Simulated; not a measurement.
# The substitutional impurity Cl_O in SiO2 (P3_221) at charge 0, part 2 of 3

How does the lattice of SiO2 (P3_221) respond to Cl_O at charge 0, and which states lie at the filling edge? The model is a cell of 72 host atoms with 1 O taken out and 1 Cl put in.

Plane-wave PAW DFT, PBEsol and r2SCAN; relaxation and single points of a defect supercell.

So far: The starting structure; Relaxation, PBEsol.

**2. Relaxation, PBEsol (continued)**

Level of this step: plane-wave PAW DFT, PBEsol; relaxation of all atoms of a defect supercell; PAW set soft_1.

Step by step:

```
step  energy less that of the first step (eV)  largest force component (eV/Å)
   1                                   0.0000                         16.1297
   2                                  -7.6862                          7.0507
   3                                 -10.8577                          1.3659
   4                                 -11.4961                          0.7380
   5                                 -11.7200                          0.4991
   6                                 -11.7925                          0.4127
   7                                 -11.9353                          0.3336
   8                                 -12.0575                          0.3535
   9                                 -12.1747                          0.4130
  10                                 -12.3062                          0.7080
  11                                 -12.3012                          0.9772
  12                                 -12.3635                          0.3474
  13                                 -12.3857                          0.2169
  14                                 -12.3826                          0.2788
  15                                 -12.4027                          0.0546
  16                                 -12.4039                          0.0387
  17                                 -12.4037                          0.0584
  18                                 -12.4049                          0.0176
```

Relaxation steps 11, 14, 17 were tried and not accepted.

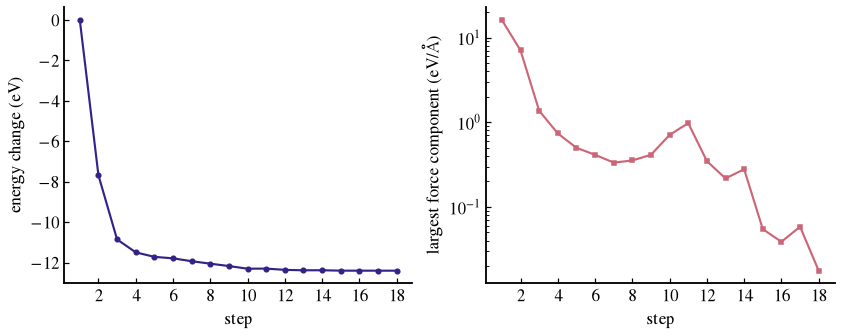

Energy and largest force along the relaxation.

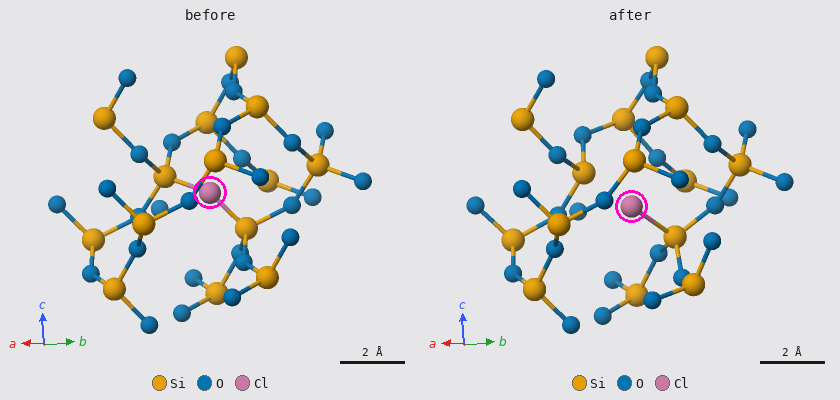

Before and after: the atoms that start within 5 Å of the centre. Cl5, which moves most, is ringed if it is among them. Bonds to atoms that aren't drawn are left out.

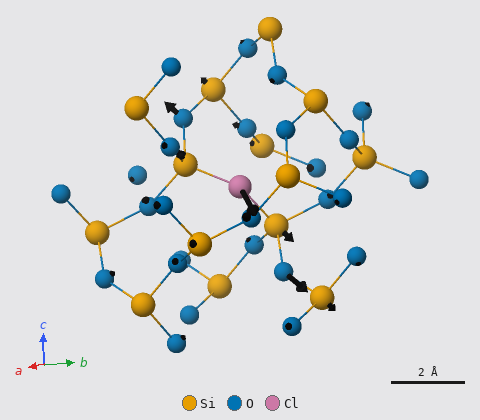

Displacements in the relaxation from the typed sites near the centre, exaggerated, the mean shift taken out; the longest in the cell stands for 1.12 Å. Bonds to atoms that aren't drawn are left out.

The atoms that moved most (Å, from the sites as typed, ahead of the random displacement, the mean shift of all atoms taken out):

| atom | dx | dy | dz | length |
| --- | --- | --- | --- | --- |
| Cl5 | 0.742 | 0.676 | -0.487 | 1.115 |
| O27 | -0.538 | 0.237 | -0.442 | 0.736 |
| O15 | 0.049 | -0.312 | 0.278 | 0.421 |
| O26 | 0.040 | 0.275 | -0.209 | 0.347 |
| Si21 | -0.139 | 0.198 | -0.242 | 0.343 |
| Si11 | -0.146 | -0.152 | 0.166 | 0.269 |
| O61 | 0.240 | 0.010 | 0.044 | 0.244 |
| Si55 | -0.111 | 0.117 | -0.170 | 0.234 |

The largest force component ends at 0.0176 eV/Å, within the tolerance of 0.02 eV/Å. The energy fell by 12.40 eV, counted from the randomly displaced start.

Neighbours of Cl5 at the end:

```csv
atom,distance (Å)
Si21,2.047
Si11,2.599
O27,2.746
O61,2.787
O17,2.884
O25,2.956
O40,3.002
O69,3.112
O4,3.130
```

Among the bonds that opened: Si11–Cl5 1.62 to 2.60 Å.

**3. Single point**

Defect states can disperse in a cell of this size, so the energy is taken again at a 2×2×2 shifted mesh, on the relaxed structure. This run also reports how far each state near the gap is spread, and the spin density at the nuclei.

The sampling is now a 2×2×2 shifted mesh.

The input, q0_M1.point/input.yaml:

```yaml
crystal:
  checkpoint: "../q0_M1.relax.run"
  host: checkpoint
basis:
  ecutwfc: 420
  xc_grid: 2
hamiltonian:
  xc: pbesol
  pseudopotentials: { kind: paw, paw: { folder: soft_1 }, xc_functional: pbe }
kpoints:
  mp_grid: { grid: [2, 2, 2], shift: [0.5, 0.5, 0.5] }
magnetization:
  spin_polarized: true
  initial_magnetization: 1
  spin_locking: { lock_magnetization: hard }
scf:
  occupations: { method: fermi_dirac, width: 0.01 }
  max_iter: 80
output:
  forces: true
  eigenvalues: true
  charged_corrections:
    epsilon: [2.49, 2.49, 2.52]
    static_epsilon: [4.63, 4.63, 4.85]
    defect_position: [0.293754, 0.427321, 0.440657]
  eigenstates: { localisation: true }
  populations: true
  efg: {}
  band_densities: [{ bands: [v1, v1] }, { bands: [c1, c1] }]
  write_density: true
  write_potential: true
  volumetric_format: npy
checkpoint:
  read: "../q0_M1.relax.run"
  write: "../q0_M1.point.run"
  compress: false
  write_wavefunctions: false
  write_every: 100000
```

On the command line:

```console
dft run input.yaml --threads 4 --pin off --max-ram 7536MiB --backend cpu --events-out ev --progress --plain --runs-dir out
```

Numbers of over 12 decimals in the logs are rounded to 6 here.

Output:

```text
[...]
crystal.checkpoint: the structure is that of <dir>, a `relax` run, at its step 18: its result, under pbesol at a charge of 0 e; 72 atoms read, 0 with a starting moment; crystal.structure_sha256 for this input is
[...]
Crystal: 72 atoms, lattice volume = 923.038 Å³
Basis set: ecut = 420 eV, 18049 PW (Γ), exchange–correlation on 144×144×150 points (8 copies of the dense FFT grid, shifted against one another)
Bands: 265, of which v1, the nominal top of the filled ones, is band 193 counted from 1 (192 counted from 0)
Symmetry: 1 space group operations
[...]
k-points: 4 of 8 (time reversal used)
[...]
Stability of the state it starts from, as read at its close in the collinear treatment: not read negative (Ritz values of 1 − χ₀K, real part plus size of imaginary part, from 1.1 to 1.3, by its mixing steps under no symmetry); [...]
Starting moments: Σ|m| = 1 μB on 72 of 72 sites; this step starts from the density that it was given
[...]
iter 1 solved again at ethr=1.64e-7 eV; its pass at ethr=3.10e-3 eV (dr2=6.31e-4 eV) is discarded
[...]
SCF iter   5: F=-42415.454808 eV  HF=-42415.454808 eV  |F-HF|=7.41e-9  |Δ(HF+E_count)|=   4.50e-8  Δρ=9.40e-7 (↑9.40e-7 ↓8.52e-7)  dr2=2.32e-8  dr2_m=3.31e-10  M=1.000 μB ∫|m|=1.039 μB  ethr=2.60e-11  ⟨swp⟩=13.9  Hψ=16334  notcnv=0
SCF 1 converged in 5 iterations: F = -42415.454808 eV  dr2 = 2.32e-8
[...]
SCF converged after 5 iterations
Magnetization: 1.0000 μB (193.0000 up, 192.0000 down)
Absolute magnetization: 1.0403 μB (∫|ρ↑−ρ↓|, with the PAW one-centre terms)
[...]
Per-site moments (μB) at R_I (Å): [(5.5477795544956454e-5, 0.666454), (2.808269100885043e-5, 0.668447), (0.00334333, 0.666622), [... 69 left out ...]
Free energy (F): -42415.454808 eV
[...]
Internal energy: -42415.454808 eV  (E = F + TS)
E sigma→0 (E₀):  -42415.454808 eV
Fermi energy:    6.750919 (↑ 7.318194, ↓ 4.960855) eV
[...]
--- Forces (eV/Å), atoms counted from 1 ---
  atom   1  Si    -0.00529690    -0.00064828    -0.00021286
  atom   2  Si     0.00227066    -0.00458581    -0.00668879
  [... 1 atom left out ...]
  atom   4  O     -0.00262429     0.00430279     0.00908010
  atom   5  Cl     0.01792615    -0.00519889     0.01388744
  [... 1 atom left out ...]
  atom   7  O     -0.00841279     0.00910266     0.00422482
  [... 3 atoms left out ...]
  atom  11  Si     0.01376287    -0.02660578     0.01161297
  [... 3 atoms left out ...]
  atom  15  O      0.01358359     0.00378548    -0.02044451
  [... 1 atom left out ...]
  atom  17  O     -0.01131017     0.01475997    -0.01415482
  [... 3 atoms left out ...]
  atom  21  Si    -0.01340898    -0.00434252    -0.01834680
  [... 3 atoms left out ...]
  atom  25  O     -0.00195327     0.00169990     0.01083530
  [... 1 atom left out ...]
  atom  27  O     -0.00506803    -0.00213990    -0.00078565
  [... 8 atoms left out ...]
  atom  36  O      0.01049681    -0.00337500    -0.00655281
  [... 36 atoms left out ...]
  max |Σ_I F_I| component: 2.94e-5 eV/Å
--- PAW observables at the nuclei: V_zz in 10²¹ V/m², potentials from the cell's mean, atoms counted from 1 ---
  [... 6 lines on atoms farther from the defect left out ...]
  atom   4  O  V_zz =    +9.480297   η = 0.1046   by run symmetry: allowed
            electrostatic potential = -618.488258 V   contact ρ = 2144.145847 e/Å³   contact ρ_s (e/Å³): all electrons +0.045441, valence +0.047353
  atom   5  Cl V_zz =   +15.986823   η = 0.5199   by run symmetry: allowed
[...]
atom   7  O  V_zz =    +9.214282   η = 0.1317   by run symmetry: allowed
[...]
atom  11  Si V_zz =    -2.624890   η = 0.5915   by run symmetry: allowed
[...]
atom  15  O  V_zz =    +7.300498   η = 0.5969   by run symmetry: allowed
[...]
atom  17  O  V_zz =    +9.277514   η = 0.1476   by run symmetry: allowed
[...]
atom  21  Si V_zz =    +3.278240   η = 0.2502   by run symmetry: allowed
[...]
atom  25  O  V_zz =    +9.335380   η = 0.1428   by run symmetry: allowed
[...]
atom  27  O  V_zz =    +8.563155   η = 0.4436   by run symmetry: allowed
[...]
atom  36  O  V_zz =    +9.134331   η = 0.2473   by run symmetry: allowed
[...]
--- Band table (eV; the first three rows and the last of 8) ---
[...]
[... further k-points left out ...]
--- Löwdin populations: 72 sites ---
  site symbol       q [e]    m [muB]
     0     Si      2.2943     0.0007
     1     Si      2.2972     0.0003
  [... 1 atom left out ...]
     3      O      6.7235     0.0012
     4     Cl      7.0803     0.0950
  [... 1 atom left out ...]
     6      O      6.7293     0.0312
  [... 3 atoms left out ...]
    10     Si      2.7811     0.6515
  [... 3 atoms left out ...]
    14      O      6.7183     0.0935
  [... 1 atom left out ...]
    16      O      6.7416     0.0173
  [... 3 atoms left out ...]
    20     Si      2.4401    -0.0008
  [... 3 atoms left out ...]
    24      O      6.7287    -0.0002
  [... 1 atom left out ...]
    26      O      6.7377     0.0012
  [... 8 atoms left out ...]
    35      O      6.7408     0.0015
  [... 36 atoms left out ...]
  spilling = 0.013839 (of n_electrons = 385.000000)
--- Band densities, each state counted as filled ---
  window                                       electrons  max residual (eV)  cut levels
  bands: [v1, v1]                    1.000000 + 1.000000             2.5e-4           0
  bands: [c1, c1]                    1.000000 + 1.000000             2.2e-4           0
```

The job ended after 3.1 min (4 threads of Arm Neoverse V1, shared host; peak memory 4.8 GiB; 11 min of CPU time).

Under PBEsol at a 2×2×2 shifted mesh the largest force component on this structure is 0.03 eV/Å.

States next to the filling edge at the first k-point, on the run's own zero (eigenstates.tsv). The participation number counts the atoms that a state is spread over, of 72; bands count from 0.

```csv
spin,band,energy (eV),occupation,participation,largest share on,share
down,186,2.243,1.00,38.5,O43,0.05
down,187,2.280,1.00,39.4,O42,0.05
down,188,2.308,1.00,35.2,O61,0.05
down,189,2.333,1.00,32.6,Cl5,0.08
down,190,2.427,1.00,20.3,O17,0.12
down,191,2.458,1.00,18.6,O18,0.11
down,192,7.504,0.00,3.9,Si11,0.47
down,193,9.029,0.00,65.4,Cl5,0.02
down,194,9.440,0.00,29.3,Si21,0.11
down,195,9.693,0.00,57.2,O8,0.03
down,196,9.787,0.00,54.9,O60,0.04
up,187,2.275,1.00,38.8,O42,0.05
up,188,2.300,1.00,35.2,O71,0.05
up,189,2.322,1.00,35.1,Cl5,0.06
up,190,2.404,1.00,22.1,O17,0.12
up,191,2.438,1.00,23.4,O18,0.10
up,192,6.043,1.00,3.5,Si11,0.49
up,193,8.985,0.00,66.0,Si21,0.02
up,194,9.384,0.00,25.8,Si21,0.12
up,195,9.675,0.00,57.6,O13,0.03
up,196,9.752,0.00,55.8,O49,0.03
up,197,10.079,0.00,36.1,Si21,0.08
```

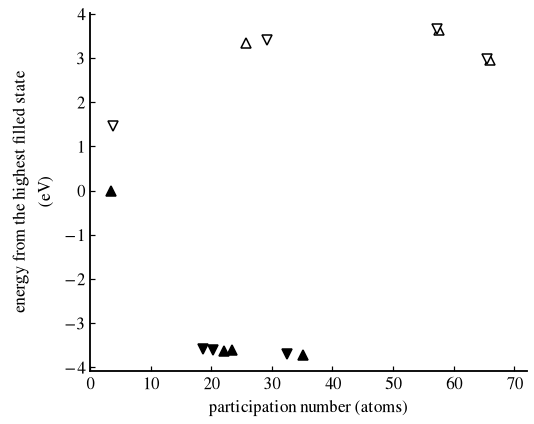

States next to the filling edge at the first k-point: energy against spread. Filled marks are occupied, open marks empty; triangles up and down are the spins.

Under PBEsol at the first k-point of a 2×2×2 shifted mesh, the highest filled state is spin up, spread over 3 of 72 atoms, and the lowest empty one, 1.46 eV above it, is spin down, spread over 4 of 72 atoms.

Löwdin populations of the atoms near the centre, and their excess over far atoms of the same element, which can also hold differences between inequivalent host sites (the log counts sites from 0):

```csv
atom,distance from the centre (Å),electrons,excess
Cl5,1.12,7.080,-
Si11,1.79,2.781,0.483
Si21,1.95,2.440,0.142
O4,2.60,6.723,-0.017
O17,2.64,6.742,0.001
O25,2.71,6.729,-0.012
O7,2.71,6.729,-0.011
O15,3.07,6.718,-0.022
```

The largest moments in the atoms' spheres: Si11 0.11, Cl5 0.08, O15 0.08, O7 0.03, O17 0.02, O53 0.00 μB.

Contact couplings A = (2/3) μ0 ge μB gN μN ρs / (2S h), for each element's most abundant magnetic isotope:

| atom | isotope | distance from the centre (Å) | contact spin density (e/Å³) | A (MHz) |
| --- | --- | --- | --- | --- |
| Si11 | 29Si | 1.79 | 9.69 | -1276.1 |
| O7 | 17O | 2.71 | 1.07 | -96.5 |
| Cl5 | 35Cl | 1.12 | 1.38 | 89.8 |
| O15 | 17O | 3.07 | 0.642 | -57.7 |
| O17 | 17O | 2.64 | 0.488 | -43.8 |
| Si3 | 29Si | 4.12 | 0.323 | -42.5 |
| Si46 | 29Si | 4.21 | 0.137 | -18.1 |
| O53 | 17O | 3.44 | 0.113 | -10.1 |
| Si10 | 29Si | 3.68 | -0.0466 | 6.1 |
| O23 | 17O | 4.94 | 0.0463 | -4.2 |

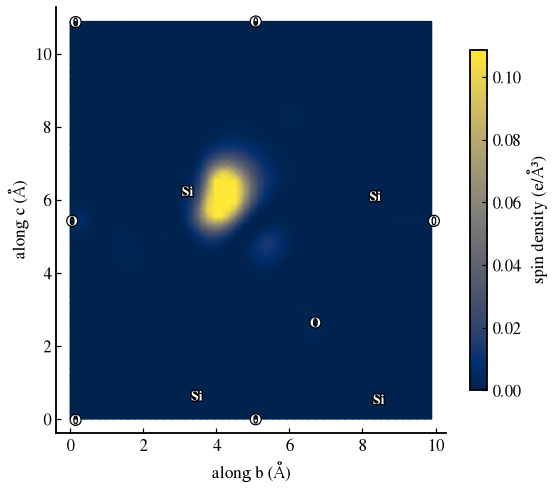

Spin density in the bc plane at fractional x = 0.294, through the centre, with atoms of Si and O within 0.45 Å of it.

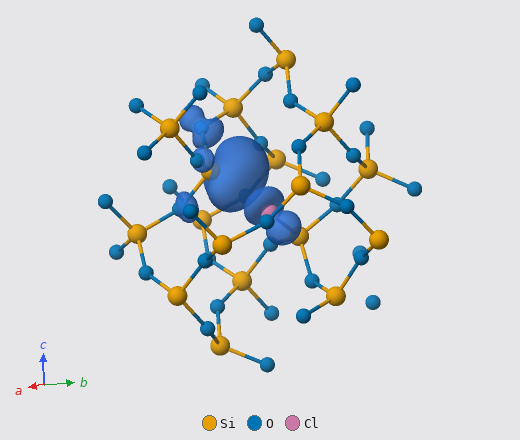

Surface of spin density = 0.025 e/Å³, which holds about 70 % of the integral of its size. Atoms within 5.5 Å of the centre are drawn. Bonds to atoms that aren't drawn are left out.

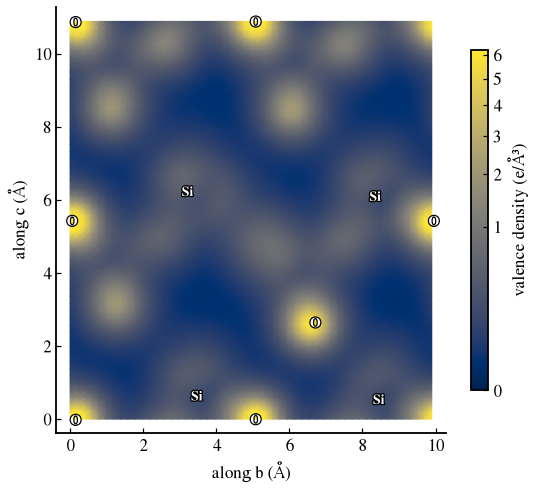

Valence density in the bc plane at fractional x = 0.294, through the centre, with atoms of Si and O within 0.45 Å of it. It is the smooth field of the valence electrons, not physical close to the nuclei. The colour scale is stretched toward low values.

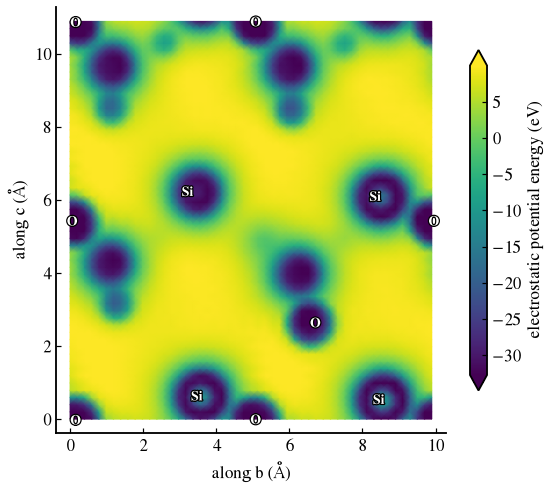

Electrostatic potential energy in the bc plane at fractional x = 0.294, through the centre, with atoms of Si and O within 0.45 Å of it. With pseudopotentials it is smooth inside the atoms' cores, unlike the true potential.

[end of part 2 of 3]

[Logs are printed without paths, hosts, clocks, repeated set-up lines and the standing remarks that a program may print on its own settings, such as how far it seeks lower states.]

[Hosts, paths, dates, database ids (printed as entryN), source tags and the programs' standing remarks are cut or masked in the printed files.]

[A defect's name tells the site on which it was built; relaxed atoms can leave that site.]

[For some hosts the program warned that the k-mesh of the response run may be too coarse for force constants and the static dielectric constant; such warnings are not shown here.]
